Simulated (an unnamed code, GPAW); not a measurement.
# Optical response of CaP2 (model structure)

Aim: the dielectric function of CaP2 (model structure), and the optical constants that follow from it. The cell was made here by substitution or stacking, whether or not such a phase is known. It was built so: All N replaced by P and Sr replaced by Ca in the I4/mmm structure of SrN2. The cell is first relaxed with the unnamed code.

Calculated with GPAW 26.7.0; DFT, PBE, plane-wave PAW (GPAW data sets), scalar-relativistic, RPA, optical limit.

## 1. The starting structure

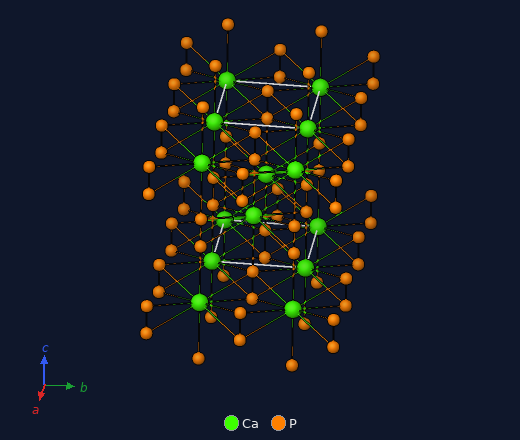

The cell as given, slightly off an axis (calcium green, phosphorus orange). 2×1×1 cells are drawn. This picture shows the conventional cell, with its axes. Some periodic images of atoms are drawn too.

Coordinates:

```cif
data_structure
_symmetry_space_group_name_H-M 'P 1'
_symmetry_Int_Tables_number 1
_cell_length_a 4.7251
_cell_length_b 4.7251
_cell_length_c 4.7251
_cell_angle_alpha 125.166
_cell_angle_beta 125.166
_cell_angle_gamma 81.263
_cell_volume 67.90
loop_
_atom_site_label
_atom_site_type_symbol
_atom_site_fract_x
_atom_site_fract_y
_atom_site_fract_z
_atom_site_occupancy
Ca1 Ca 0.00000 0.00000 0.00000 1
P2 P 0.59760 0.59760 0.00000 1
P3 P 0.40240 0.40240 0.00000 1
```

## 2. Relaxation

Spectra hang on bond lengths, so the cell is first brought to its minimum.

This step: DFT, PBE, plane-wave PAW, default files, scalar-relativistic, relaxation (unnamed code).

File input.yaml:

```yaml
crystal:
  lattice:
    - [-2.17572393, 2.17572393, 3.58592911]
    - [2.17572393, -2.17572393, 3.58592911]
    - [2.17572393, 2.17572393, -3.58592911]
  atoms:
    - { symbol: Ca, position: [0.0, 0.0, 0.0] }
    - { symbol: P, position: [0.5976, 0.5976, 0.0] }
    - { symbol: P, position: [0.4024, 0.4024, 0.0] }
kpoints:
  mp_grid: { grid: [7, 7, 7] }
scf:
  occupations: { method: fermi_dirac, width: 0.05 }
hamiltonian:
  xc: pbe
output:
  forces: true
  stress: true
relax:
  f_tol: 0.02
  max_steps: 50
  cell: {}
```

The run is started by

```console
$ dft run input.yaml --threads 1 --pin off --max-ram 4096MiB --backend cpu --events-out ev --progress --plain --runs-dir out
```

Numbers of over 12 decimals in the logs are rounded to 6 here.

The program printed:

```text
Engine: dft, aarch64-unknown-linux-gnu
Pseudopotentials: kind: paw
Pseudopotential: Ca, paw, valence charge 10, recommended cutoff 420 eV (normal), Ca.paw
Pseudopotential: P, paw, valence charge 5, recommended cutoff 420 eV (normal), P.paw
Functional definition: PBE
  parameter kappa = 0.804
  parameter beta = 0.066725
  exchange = pbe_x(kappa = kappa, mu = beta*pi^2/3)
  correlation = pbe_c(beta = beta)
Crystal: 3 atoms, lattice volume = 67.900 Å³
Basis set: ecut = 420 eV, 1299 PW (Γ), exchange–correlation on 64×64×64 points (8 copies of the dense FFT grid, shifted against one another)
Bands: 14, of which v1, the nominal top of the filled ones, is band 10 counted from 1 (9 counted from 0)
Symmetry: 16 space group operations
Space group: I4/mmm (ITA 139), of the structure as read, at distance tolerance 4.1e-5 Å
k-points: 40 of 343
Non-local potential: Ca, projectors of the file, l = 0: 3, l = 1: 2, l = 2: 2
Non-local potential: P, projectors of the file, l = 0: 2, l = 1: 2, l = 2: 2
PAW form: soft (Blöchl's): semilocal exchange-correlation on the pseudo side does not see the compensation charge
PAW one-centre angular grid: Ca, 110 points (default); XC on 64 Gauss nodes
PAW one-centre angular grid: P, 110 points (default); XC on 64 Gauss nodes
Initial density: superposition of atomic densities (neutral atoms: chi_scale 0, normalization atom), corrected by the library's trained network
Initial wavefunctions: pseudopotential atomic-orbital guess
Functional: x = pbe(κ = 0.804, μ = 0.219515), c = pbe(β = 0.066725)
SCF iter   1: F=—  HF=-3316.924450 eV  |F-HF|=—  |Δ(HF+E_count)|=         —  Δρ=1.01e-2  dr2=1.24e-1  ethr=1.77e-3  ⟨swp⟩=9.1  Hψ=4837  notcnv=0
preconditioner: auto → Kerker (q_TF=auto, 2.225 Å⁻¹)  [metal: Δε(μ)=0.065 eV  Ē_g=6.777 eV  σ=0.050 eV  W_gap=0.31  n_scr=14 (ndim 8)  ℏωp=14.3 eV  f_vac=0.000  D(μ)=1.61/eV (n_scr^D=14)]
SCF iter   2: F=—  HF=-3316.898936 eV  |F-HF|=—  |Δ(HF+E_count)|=   2.55e-2  Δρ=5.14e-3  dr2=3.19e-2  ethr=6.20e-4  ⟨swp⟩=2.9  Hψ=1115  notcnv=0
SCF iter   3: F=—  HF=-3316.892293 eV  |F-HF|=—  |Δ(HF+E_count)|=   6.64e-3  Δρ=1.65e-3  dr2=3.22e-3  ethr=1.59e-4  ⟨swp⟩=3.4  Hψ=1152  notcnv=0
SCF iter   4: F=—  HF=-3316.892599 eV  |F-HF|=—  |Δ(HF+E_count)|=   3.06e-4  Δρ=3.58e-4  dr2=1.36e-4  ethr=1.61e-5  ⟨swp⟩=2.6  Hψ=964  notcnv=0
SCF iter   5: F=—  HF=-3316.892640 eV  |F-HF|=—  |Δ(HF+E_count)|=   4.12e-5  Δρ=9.31e-5  dr2=8.33e-6  ethr=6.82e-7  ⟨swp⟩=2.9  Hψ=976  notcnv=0
SCF iter   6: F=—  HF=-3316.892640 eV  |F-HF|=—  |Δ(HF+E_count)|=   9.17e-8  Δρ=2.15e-5  dr2=3.82e-7  ethr=4.17e-8  ⟨swp⟩=2.6  Hψ=999  notcnv=0
SCF iter   7: F=-3316.892641 eV  HF=-3316.892641 eV  |F-HF|=4.63e-9  |Δ(HF+E_count)|=   2.06e-7  Δρ=5.20e-6  dr2=2.35e-8  ethr=5.00e-10  ⟨swp⟩=5.6  Hψ=2182  notcnv=0
SCF 1 converged in 7 iterations: F = -3316.892641 eV  dr2 = 2.35e-8
  greatest PAW one-centre occupation: 0.995 electrons in one spin orbital (limit 2), on the Ca atom at site 0 (counted from 0), in its partial waves of l = 0
relax step   1: F+E_penalty+E_count = -3316.89264054 eV  Δ(F+E_penalty+E_count) = +0.000e0 eV  max|allowed force component| = 6.354e1 eV/Å  Δτ_max = 0.0000 Å  P = +66.220 GPa  Ω = 67.900 Å³  (7 SCF iters, dr2 threshold 1.00e-7 eV, accepted)
Crystal: 3 atoms, lattice volume = 65.560 Å³
Basis set: ecut = 420 eV, 1253 PW (Γ), exchange–correlation on 64×64×64 points (8 copies of the dense FFT grid, shifted against one another)
Initial density: handed on by an earlier stage of this run
Initial wavefunctions: those handed on with the density
SCF iter   1: F=—  HF=-3329.144564 eV  |F-HF|=—  |Δ(HF+E_count)|=         —  Δρ=4.17e-2  dr2=1.20e0  ethr=3.10e-3  ⟨swp⟩=8.5  Hψ=4263  notcnv=0
preconditioner: auto → Kerker (q_TF=auto, 2.238 Å⁻¹)  [metal: Δε(μ)=0.124 eV  Ē_g=7.937 eV  σ=0.050 eV  W_gap=0.43  n_scr=14 (ndim 8)  ℏωp=15.9 eV  f_vac=0.000  D(μ)=2.05/eV (n_scr^D=14)]
SCF iter   2: F=—  HF=-3328.817333 eV  |F-HF|=—  |Δ(HF+E_count)|=   3.27e-1  Δρ=2.08e-2  dr2=2.67e-1  ethr=3.10e-3  ⟨swp⟩=3.0  Hψ=1195  notcnv=0
SCF iter   3: F=—  HF=-3328.732750 eV  |F-HF|=—  |Δ(HF+E_count)|=   8.46e-2  Δρ=1.87e-3  dr2=2.36e-3  ethr=1.34e-3  ⟨swp⟩=3.0  Hψ=1078  notcnv=0
SCF iter   4: F=—  HF=-3328.731643 eV  |F-HF|=—  |Δ(HF+E_count)|=   1.11e-3  Δρ=6.61e-4  dr2=4.55e-4  ethr=1.18e-5  ⟨swp⟩=3.1  Hψ=1034  notcnv=0
SCF iter   5: F=—  HF=-3328.731676 eV  |F-HF|=—  |Δ(HF+E_count)|=   3.31e-5  Δρ=2.21e-4  dr2=4.67e-5  ethr=2.28e-6  ⟨swp⟩=2.0  Hψ=843  notcnv=0
SCF iter   6: F=—  HF=-3328.731676 eV  |F-HF|=—  |Δ(HF+E_count)|=   1.91e-7  Δρ=4.96e-5  dr2=2.95e-6  ethr=2.33e-7  ⟨swp⟩=2.8  Hψ=882  notcnv=0
SCF iter   7: F=-3328.731676 eV  HF=-3328.731676 eV  |F-HF|=2.07e-8  |Δ(HF+E_count)|=   6.14e-7  Δρ=1.07e-5  dr2=1.06e-7  ethr=1.50e-9  ⟨swp⟩=6.0  Hψ=2258  notcnv=0
SCF 2 converged in 7 iterations: F = -3328.731676 eV  dr2 = 1.06e-7
relax step   2: F+E_penalty+E_count = -3328.73167612 eV  Δ(F+E_penalty+E_count) = -1.184e1 eV  max|allowed force component| = 8.439e0 eV/Å  Δτ_max = 0.1982 Å  P = +13.456 GPa  Ω = 65.560 Å³  energy of the carried Pulay correction = +3.311e-4 eV  (7 SCF iters, dr2 threshold 3.00e-7 eV, accepted)
Crystal: 3 atoms, lattice volume = 64.852 Å³
Basis set: ecut = 420 eV, 1241 PW (Γ), exchange–correlation on 64×64×64 points (8 copies of the dense FFT grid, shifted against one another)
iter 1 solved again at ethr=1.92e-4 eV; its pass at ethr=3.10e-3 eV (dr2=3.84e-2 eV) is discarded
SCF iter   1: F=—  HF=-3329.379654 eV  |F-HF|=—  |Δ(HF+E_count)|=         —  Δρ=7.19e-3  dr2=4.02e-2  ethr=1.92e-4  ⟨swp⟩=2.0  Hψ=4923  notcnv=0
preconditioner: auto → Kerker (q_TF=auto, 2.243 Å⁻¹)  [metal: Δε(μ)=0.033 eV  Ē_g=8.146 eV  σ=0.050 eV  W_gap=0.16  n_scr=14 (ndim 8)  ℏωp=16.0 eV  f_vac=0.000  D(μ)=1.93/eV (n_scr^D=14)]
SCF iter   2: F=—  HF=-3329.368874 eV  |F-HF|=—  |Δ(HF+E_count)|=   1.08e-2  Δρ=4.18e-3  dr2=1.48e-2  ethr=1.92e-4  ⟨swp⟩=1.8  Hψ=649  notcnv=0
SCF iter   3: F=—  HF=-3329.363250 eV  |F-HF|=—  |Δ(HF+E_count)|=   5.62e-3  Δρ=7.23e-4  dr2=6.48e-4  ethr=7.39e-5  ⟨swp⟩=2.2  Hψ=934  notcnv=0
SCF iter   4: F=—  HF=-3329.363180 eV  |F-HF|=—  |Δ(HF+E_count)|=   7.02e-5  Δρ=2.27e-4  dr2=5.87e-5  ethr=3.24e-6  ⟨swp⟩=2.4  Hψ=866  notcnv=0
SCF iter   5: F=—  HF=-3329.363189 eV  |F-HF|=—  |Δ(HF+E_count)|=   8.93e-6  Δρ=6.37e-5  dr2=3.34e-6  ethr=2.94e-7  ⟨swp⟩=2.5  Hψ=972  notcnv=0
SCF iter   6: F=-3329.363192 eV  HF=-3329.363192 eV  |F-HF|=1.51e-7  |Δ(HF+E_count)|=   2.62e-6  Δρ=1.50e-5  dr2=1.54e-7  ethr=1.50e-9  ⟨swp⟩=4.0  Hψ=2497  notcnv=0
SCF 3 converged in 6 iterations: F = -3329.363192 eV  dr2 = 1.54e-7
relax step   3: F+E_penalty+E_count = -3329.36319194 eV  Δ(F+E_penalty+E_count) = -6.315e-1 eV  max|allowed force component| = 4.927e0 eV/Å  Δτ_max = 0.0116 Å  P = +8.282 GPa  Ω = 64.852 Å³  energy of the carried Pulay correction = +4.336e-4 eV  (6 SCF iters, dr2 threshold 3.00e-7 eV, accepted)
[... from here on, the SCF cycles and remarks between the steps are left out ...]
relax step   4: F+E_penalty+E_count = -3329.76135077 eV  Δ(F+E_penalty+E_count) = -3.982e-1 eV  max|allowed force component| = 1.521e0 eV/Å  Δτ_max = 0.0216 Å  P = +3.546 GPa  Ω = 64.141 Å³  energy of the carried Pulay correction = +5.376e-4 eV  (6 SCF iters, dr2 threshold 3.00e-7 eV, accepted)
relax step   5: F+E_penalty+E_count = -3329.81131965 eV  Δ(F+E_penalty+E_count) = -4.997e-2 eV  max|allowed force component| = 1.570e-1 eV/Å  Δτ_max = 0.0237 Å  P = +0.416 GPa  Ω = 66.050 Å³  energy of the carried Pulay correction = +2.608e-4 eV  (5 SCF iters, dr2 threshold 3.00e-7 eV, accepted)
relax step   6: F+E_penalty+E_count = -3329.82393535 eV  Δ(F+E_penalty+E_count) = -1.262e-2 eV  max|allowed force component| = 1.252e-2 eV/Å  Δτ_max = 0.0026 Å  P = +0.458 GPa  Ω = 65.408 Å³  energy of the carried Pulay correction = +3.529e-4 eV  (5 SCF iters, dr2 threshold 3.00e-7 eV, accepted)
relax step   7: F+E_penalty+E_count = -3329.82974644 eV  Δ(F+E_penalty+E_count) = -5.811e-3 eV  max|allowed force component| = 3.870e-2 eV/Å  Δτ_max = 0.0122 Å  P = -0.175 GPa  Ω = 66.228 Å³  energy of the carried Pulay correction = +2.354e-4 eV  (5 SCF iters, dr2 threshold 3.00e-7 eV, accepted)
relax step   8: F+E_penalty+E_count = -3329.83078285 eV  Δ(F+E_penalty+E_count) = -1.036e-3 eV  max|allowed force component| = 7.449e-3 eV/Å  Δτ_max = 0.0028 Å  P = -0.003 GPa  Ω = 65.831 Å³  energy of the carried Pulay correction = +2.921e-4 eV  (5 SCF iters, dr2 threshold 3.00e-7 eV, accepted)
relax step   9: F+E_penalty+E_count = -3329.83081246 eV  Δ(F+E_penalty+E_count) = -2.961e-5 eV  max|allowed force component| = 4.225e-4 eV/Å  Δτ_max = 0.0010 Å  P = -0.003 GPa  Ω = 65.825 Å³  energy of the carried Pulay correction = +2.930e-4 eV  (5 SCF iters, dr2 threshold 8.78e-9 eV, accepted)
relax step  10: F+E_penalty+E_count = -3329.83267163 eV  Δ(F+E_penalty+E_count) = -1.859e-3 eV  max|allowed force component| = 1.791e-3 eV/Å  Δτ_max = 0.0000 Å  P = +0.036 GPa  Ω = 65.825 Å³  stress off target by 1.30e-1 GPa  SCF on the basis re-selected at this cell (its energy is not comparable with the rows above)  (5 SCF iters)
relax step  11: F+E_penalty+E_count = -3329.83270936 eV  Δ(F+E_penalty+E_count) = -3.773e-5 eV  max|allowed force component| = 5.662e-4 eV/Å  Δτ_max = 0.0010 Å  P = +0.004 GPa  Ω = 65.864 Å³  energy of the carried Pulay correction = -3.952e-6 eV  (4 SCF iters, dr2 threshold 4.25e-8 eV, accepted)
iter 1 solved again at ethr=2.36e-7 eV; its pass at ethr=3.10e-3 eV (dr2=4.72e-5 eV) is discarded
SCF iter   1: F=—  HF=-3329.832712 eV  |F-HF|=—  |Δ(HF+E_count)|=         —  Δρ=5.52e-6  dr2=1.65e-8  ethr=2.36e-7  ⟨swp⟩=4.3  Hψ=6021  notcnv=0
eigensolver tolerance schedule: the retry pair's looser diagonalisation over-reported the residual by 2868.40 of it (diagonalisation noise at 0.28 of the residual, at the tolerance the schedule requests for it); recorded, not acted on — ethr = c·dr2/N_el stays at c = 1.0e-1
SCF iter   2: F=—  HF=-3329.832713 eV  |F-HF|=—  |Δ(HF+E_count)|=   1.41e-6  Δρ=3.61e-6  dr2=7.95e-9  ethr=8.23e-11  ⟨swp⟩=3.5  Hψ=1210  notcnv=0
SCF iter   3: F=—  HF=-3329.832713 eV  |F-HF|=—  |Δ(HF+E_count)|=   9.10e-9  Δρ=9.04e-7  dr2=5.80e-10  ethr=3.97e-11  ⟨swp⟩=2.1  Hψ=779  notcnv=0
SCF iter   4: F=—  HF=-3329.832713 eV  |F-HF|=—  |Δ(HF+E_count)|=  2.75e-10  Δρ=4.22e-7  dr2=1.69e-10  ethr=2.90e-12  ⟨swp⟩=2.2  Hψ=741  notcnv=0
SCF iter   5: F=-3329.832713 eV  HF=-3329.832713 eV  |F-HF|=9.09e-13  |Δ(HF+E_count)|=  6.28e-11  Δρ=7.08e-8  dr2=2.12e-12  ethr=1.00e-12  ⟨swp⟩=5.2  Hψ=2889  notcnv=0
SCF 12 converged in 5 iterations: F = -3329.832713 eV  dr2 = 2.12e-12
relax step  12: F+E_penalty+E_count = -3329.83271313 eV  Δ(F+E_penalty+E_count) = -3.775e-6 eV  max|allowed force component| = 5.556e-4 eV/Å  Δτ_max = 0.0000 Å  P = +0.004 GPa  Ω = 65.864 Å³  stress off target by 1.17e-2 GPa  SCF on the basis re-selected at this cell (its energy is not comparable with the rows above)  (5 SCF iters)
basis re-selected at this cell: Δ(F+E_penalty+E_count) = -3.775e-6 eV, ΔP = +0.000 GPa vs the last step (what re-selecting the basis moved, of the pressure what is left beyond the Pulay correction that the steps carried, after the strain that the cell walked since its last selection, with what the two solves' SCF thresholds leave and, on support functions, any second-order correction that the steps lacked; it is no m [...]
SCF converged after 5 iterations
Free energy (F): -3329.832713 eV
Harris-Foulkes:  -3329.832713 eV  (|F-HF|=9.09e-13)
Internal energy: -3329.813721 eV  (E = F + TS)
E sigma→0 (E₀):  -3329.823217 eV
Entropy (-TS):   -0.018992 eV (-6.331 meV/atom)
Fermi energy:    7.593649 eV
--- Per-component energies (eV) ---
  E_band       = -127.867343
  E_kinetic    = 417.755455
  E_local      = -874.679156  (includes V_loc(G=0)·N_el)
  E_nonlocal   = 131.554651
  E_hartree    = 284.712509
  E_xc         = -259.936142
  E_vxc        = -292.343952  (∫ρ·V_xc dr)
  E_paw        = -1997.025217  (= ΣΔE_a)
  E_vpaw       = -79.579361  (= ΣTr[D̂ρ^β])
  E_aug_tail   = 0.000000  (compensation charges beyond the density's cutoff)
  E_ewald      = -1032.195820
  E_smearing   = -0.018992  (= −TS)
  E_closure    = -0.000000  (closes the sum)
  Σ components = -3329.832713   (vs F -3329.832713, Δ=0.00e0)
--- Forces (eV/Å), atoms counted from 1 ---
  atom   1  Ca    -0.00000000     0.00000000     0.00000000
  atom   2  P     -0.00000000    -0.00000000     0.00055558
  atom   3  P     -0.00000000     0.00000000    -0.00055558
  max |Σ_I F_I| component: 4.16e-17 eV/Å
--- Stress (GPa, compression-positive) ---
        0.000535       0.000000       0.000000
        0.000000       0.000535       0.000000
        0.000000       0.000000       0.011710
  P = ⅓ Tr σ = 0.0043 GPa (0.043 kbar)
--- Relaxed structure (10 steps of the walk, 10 accepted, 2 SCFs on fresh bases) ---
  F+E_penalty+E_count = -3329.83271313 eV   max|allowed force component| = 5.556e-4 eV/Å   (the final SCF, on the basis selected at the relaxed cell)
  cell:  # Å, volume = 65.8636 Å³
    - [-2.034362, 2.034362, 3.978588]
    - [2.034362, -2.034362, 3.978588]
    - [2.034362, 2.034362, -3.978588]
  atoms:
    - { symbol: Ca, position: [-2.156756383023779e-18, -2.1567563830238423e-18, 0] }
    - { symbol: P, position: [0.630732, 0.630732, 0] }
    - { symbol: P, position: [0.369268, 0.369268, 0] }
```

The job ended after 22 s (1 thread of Arm Neoverse V2, shared host; peak memory 0.35 GiB).

The steps of the relaxation:

```csv
step,energy less that of the first step (eV),largest force component (eV/Å),pressure (GPa),volume (Å³)
1,0.0000,63.5435,66.22,67.90
2,-11.8390,8.4388,13.46,65.56
3,-12.4706,4.9271,8.28,64.85
4,-12.8687,1.5211,3.55,64.14
5,-12.9187,0.1570,0.42,66.05
6,-12.9313,0.0125,0.46,65.41
7,-12.9371,0.0387,-0.18,66.23
8,-12.9381,0.0074,0.00,65.83
9,-12.9382,0.0004,0.00,65.82
10*,-12.9400,0.0018,0.04,65.82
11,-12.9401,0.0006,0.00,65.86
12*,-12.9401,0.0006,0.00,65.86
```

Relaxation steps marked * repeat the geometry before them on a plane-wave basis chosen anew for their cell, so energy and pressure can jump there.

Forces are held to the 16 operations that the run works with; a distortion that breaks them can't arise in this run.

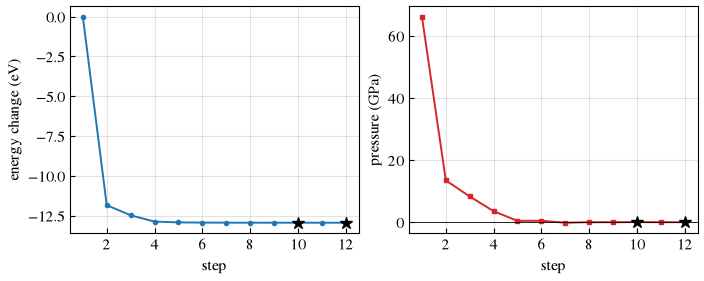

Energy and pressure along the relaxation. Stars mark steps on a basis chosen anew.

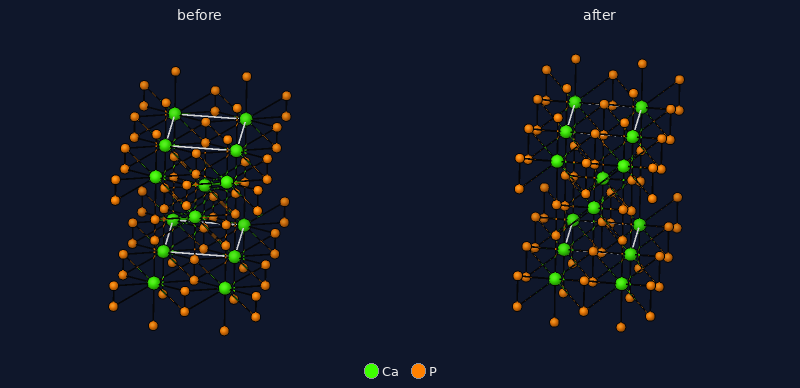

The structure before and after the relaxation, drawn at the same scale.

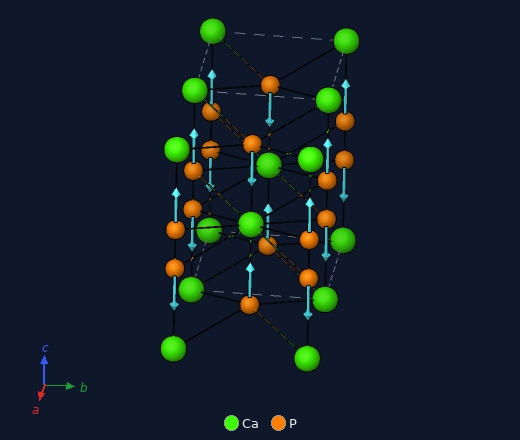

Displacements in the relaxation, exaggerated, measured against the changing cell; the longest in the cell stands for 0.26 Å. 2×1×1 conventional cells are drawn. Some periodic images of atoms are drawn too.

```csv
"conventional cell, symmetrised",before,after,change
a (Å),4.351,4.069,-6.5 %
b (Å),4.351,4.069,-6.5 %
c (Å),7.172,7.957,+10.9 %
volume (Å³/atom),22.63,21.95,-3.0 %
```

The atoms that moved most (Å, as changes of fractional coordinates times the final cell):

```csv
atom,dx,dy,dz,length
P2,0.000,0.000,0.264,0.264
P3,0.000,0.000,-0.264,0.264
```

Final coordinates:

```
Ca P
1.0
    -2.03436    2.03436    3.97859
     2.03436   -2.03436    3.97859
     2.03436    2.03436   -3.97859
Ca P
1 2
Direct
  0.00000 0.00000 0.00000
  0.63073 0.63073 0.00000
  0.36927 0.36927 0.00000
```

The relaxation ends with a largest force component of 5.6e-4 eV/Å and a pressure of 0.00 GPa.

(Continued in part 2 of 2.)

[Machine, clock and banner lines and Python warnings are left out of the logs.]

[Logs are printed without paths, hosts, clocks, repeated set-up lines and the standing remarks that a program may print on its own settings, such as how far it seeks lower states.]

[Hosts, paths, dates, database ids (printed as entryN), source tags and the programs' standing remarks are cut or masked in the printed files.]
